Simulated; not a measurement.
# LiH: thermal expansion from first principles

LiH, cubic, space group Fm3̄m (No. 225), a = 4.005 Å. Computed with r²SCAN phonons from the program in the quasi-harmonic approximation.

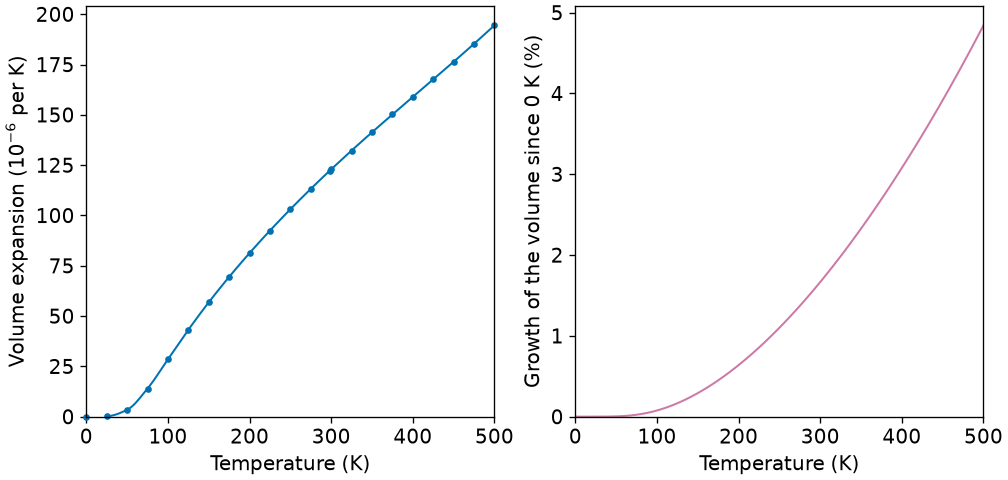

At 300 K the volume grows by 122.9 × 10⁻⁶ per kelvin, which is 41.0 × 10⁻⁶ for a length. From 0 to 500 K the volume grows by 4.84 % in all. The quasi-harmonic approximation behind this lets the phonons depend on the volume and on nothing else, which fails near melting.

Measured cost: 22 min on 4 threads of Intel Xeon at 2.70GHz, shared host (DFPT phonons and thermal expansion, r2SCAN, LiH, 2 atoms, k-mesh 12×12×12, cutoff 580 eV, q-mesh 4×4×4).
